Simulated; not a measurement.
# The (110) face of SnP (12-atom slab): surface electronic structure, part 3 of 3

Wanted: the bands by layer, the work function or ionisation potential, and valence spectra of the (110) face of SnP (12-atom slab).

DFT, PBEsol, plane-wave PAW, default files, scalar-relativistic (the session's first sound run).

So far, work function, upper face (eV): step 2 (bands by layer, PBEsol) 4.24; step 3 (PBEsol spin-orbit, band structure, with spin orbit) 4.25.

### 4. Spin texture (continued)

Level of this step: DFT, PBEsol, plane-wave PAW, default files, with spin-orbit coupling.

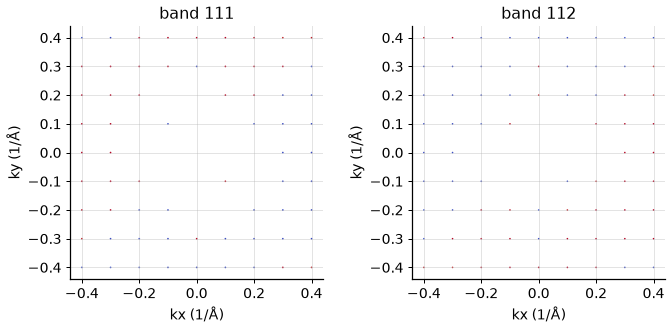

Spin of the bands with the largest spin expectation: arrows in the plane, colour for the normal part (red up, blue down).

Over the map, band 111 has a mean tangential spin of +0.00, a mean radial spin of +0.00 and a mean |σz| of 0.98, mostly out of the plane. Bands are counted by energy, so a crossing mixes characters, and in degenerate pairs only the sum is defined.

### 5. Another try

In this try the input is made faulty on purpose, to show what that does.

This step: DFT, PBEsol, plane-wave PAW, default files, scalar-relativistic; changed: total_charge = 0.5, scf.max_iter = 75.

Input file input.yaml:

```yaml
crystal:
  lattice:
    - [4.0283523617, 0.0, 0.0]
    - [-3.6433160961, 4.0099089546, 0.0]
    - [0.0, 0.0, 26.5446303936]
  atoms:
    - { symbol: P, position: [0.8742256541, 0.4371128271, 0.7537837324] }
    - { symbol: Sn, position: [0.9963707017, 0.9981853509, 0.7507354754] }
    - { symbol: P, position: [0.8584623399, 0.92923117, 0.6521059788] }
    - { symbol: Sn, position: [0.9821673461, 0.4910836731, 0.655040419] }
    - { symbol: P, position: [0.856, 0.428, 0.551025877] }
    - { symbol: Sn, position: [1.0, 1.0, 0.551025877] }
    - { symbol: P, position: [0.856, 0.928, 0.448974123] }
    - { symbol: Sn, position: [1.0, 0.5, 0.448974123] }
    - { symbol: P, position: [0.8584623399, 0.42923117, 0.3478940212] }
    - { symbol: Sn, position: [0.9821673461, 0.9910836731, 0.344959581] }
    - { symbol: P, position: [0.8742256541, 0.9371128271, 0.2462162676] }
    - { symbol: Sn, position: [0.9963707017, 0.4981853509, 0.2492645246] }
kpoints:
  mp_grid: { grid: [10, 10, 1] }
scf:
  occupations: { method: fermi_dirac, width: 0.02 }
  n_extra_bands: 15
  max_iter: 75
hamiltonian:
  xc: pbesol
  pseudopotentials: { kind: paw }
output:
  forces: true
  write_potential: true
  volumetric_format: []
  dos:
    projected: true
    de: 0.05
    e_range: [-30, 12]
    method: { smearing: { sigma: 0.12, scheme: gaussian } }
total_charge: 0.5
```

On the command line:

```bash
dft run input.yaml --threads 8 --pin off --max-ram 20480MiB --backend cpu --events-out ev --progress --plain --runs-dir out
```

Numbers of over 12 decimals in the logs are rounded to 6 here.

What it wrote:

```text
[...]
Crystal: 12 atoms, lattice volume = 428.784 Å³
Basis set: ecut = 420 eV, 8369 PW (Γ), exchange–correlation on 54×80×360 points (8 copies of the dense FFT grid, shifted against one another)
Bands: 72, of which v1, the nominal top of the filled ones, is band 57 counted from 1 (56 counted from 0)
Symmetry: 4 space group operations
[...]
k-points: 31 of 100 (time reversal used)
[...]
SCF iter   1: F=—  HF=-40145.041561 eV  |F-HF|=—  |Δ(HF+E_count)|=         —  Δρ=2.46e-2  dr2=9.42e1  ethr=1.77e-3  ⟨swp⟩=12.1  Hψ=13469  notcnv=0  defer=31
[...]
SCF iter  10: F=-40140.453982 eV  HF=-40140.453982 eV  |F-HF|=5.20e-9  |Δ(HF+E_count)|=   5.15e-8  Δρ=1.17e-6  dr2=3.15e-8  ethr=8.81e-11  ⟨swp⟩=10.6  Hψ=16380  notcnv=0
SCF 1 converged in 10 iterations: F = -40140.453982 eV  dr2 = 3.15e-8
[...]
SCF converged after 10 iterations
Free energy (F): -40140.453982 eV
[...]
Internal energy: -40140.448185 eV  (E = F + TS)
E sigma→0 (E₀):  -40140.451084 eV
Entropy (-TS):   -0.005797 eV (-0.483 meV/atom)
Fermi energy:    3.621057 eV
[...]
--- Forces (eV/Å), atoms counted from 1 ---
  atom   1  P      0.02924559     0.02657191     0.06635198
  atom   2  Sn    -0.00963374    -0.00875301     0.01209804
  atom   3  P     -0.04852002    -0.04408424    -0.12616523
  atom   4  Sn     0.03583179     0.03255599    -0.02662883
  atom   5  P      0.20759351     0.18861495    -0.10224628
  atom   6  Sn    -0.21452007    -0.19490827    -0.10222941
  atom   7  P      0.20759351     0.18861495     0.10224628
  atom   8  Sn    -0.21452007    -0.19490827     0.10222941
  atom   9  P     -0.04852002    -0.04408424     0.12616523
  atom  10  Sn     0.03583179     0.03255599     0.02662883
  atom  11  P      0.02924559     0.02657191    -0.06635198
  atom  12  Sn    -0.00963374    -0.00875301    -0.01209804
  max |Σ_I F_I| component: 5.87e-6 eV/Å
--- Band table (eV; the first three rows and the last of 31) ---
  k-point 0: bands = [... 53 lower, 2.1278, 2.2362, 2.3641, 2.6738, 3.0618, 3.9346, 4.4668, 5.6049, ... 11 higher]
  k-point 1: bands = [... 53 lower, 2.2531, 2.3735, 2.4729, 3.1230, 3.1233, 4.0422, 4.4397, 5.9430, ... 11 higher]
  k-point 2: bands = [... 53 lower, 2.3102, 2.4389, 2.6295, 3.4817, 3.8126, 4.3464, 4.4578, 5.9723, ... 11 higher]
  k-point 30: bands = [... 53 lower, 0.5373, 0.5452, 1.3505, 1.9380, 2.8426, 3.7405, 4.4345, 5.9049, ... 11 higher]
```

Elapsed: 28 s, on 8 threads of Arm Neoverse V1, shared host; peak memory 1.9 GiB.

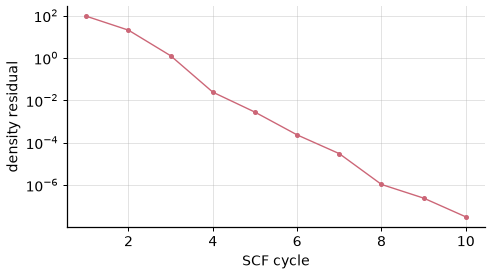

Residual by cycle in this run.

The run finished. A setting was moved off its sound value on purpose, so it serves as a test and not as the result.

The fault put into the input: a charge that the system can't hold (total_charge = 0.5).

The two runs compared:

| quantity | this run | sound run | difference |
| --- | --- | --- | --- |
| free energy (eV) | -40140.45 | -40138.44 | -2.01 |
| energy at zero smearing (eV) | -40140.45 | -40138.44 | -2.01 |
| smearing term TS (eV) | 0.0057969 | 0.0055389 | 2.6e-4 |
| Fermi energy (eV) | 3.6211 | 4.4203 | -0.799 |
| gap by band count (eV) | -1.9722 | -1.9891 | 0.0168 |
| share of occupied states in no projected shell (of the occupied states in the window) | 0.0043 | 0.0042 | 1.0e-4 |
| DOS at the Fermi level (states/eV/cell) | 4.4056 | 4.5992 | -0.194 |
| work function, upper face (eV) | 7.0998 | 4.2444 | 2.86 |
| work function, lower face (eV) | 7.0998 | 4.2444 | 2.86 |

One result that differs is the work function, upper face, 7.10 eV against 4.24 eV.

### 6. What came out

```json
{
 "work function": "4.24 eV"
}
```

What this shows: The Fermi level of the (110) face of SnP (12-atom slab) lies 4.24 eV below the vacuum. These regions are too coarse for a count of the upper face's surface states. At 21.2 eV the valence spectrum has its highest listed peaks within 10.8 eV at 1.9 eV (P 3p), 2.6 eV (P 3p), 3.2 eV (Sn 5p), 4.0 eV (Sn 5p) and 10.4 eV (Sn 5p). At 1486.7 eV the valence spectrum has its highest listed peaks within 13 eV at 1.9 eV (mixed, Sn 5p leading), 2.6 eV (mixed, Sn 5p leading), 6.9 eV (Sn 5s), 7.5 eV (Sn 5s) and 10.4 eV (P 3s), and the deeper Sn 4d line at 21.4 eV is higher still (without the spin–orbit splitting that a measurement shows). The shell named is the one with most of the intensity, cross sections included, not always the one with most states there. In the main run, from 1486.7 eV towards hard X-rays the Sn 5s share grows by 10 points, as its cross section falls more slowly with photon energy than those of the shells it gains on. With spin-orbit coupling on, the work function stays within 0.02 eV. Semilocal functionals put filled localised shells such as Sn 4d too near the top of the filled states. The slab's own atoms span 13.5 Å, so bulk bands appear as a few quantum-well levels, and states of the two faces can mix.

[Logs are printed without paths, hosts, clocks, repeated set-up lines and the standing remarks that a program may print on its own settings, such as how far it seeks lower states.]

[Hosts, paths, dates, database ids (printed as entryN), source tags and the programs' standing remarks are cut or masked in the printed files.]

[Maps of the electrostatic potential energy from the program leave out the sawtooth potential of an applied field or a dipole correction, so their vacuum need not be flat; work functions include it.]
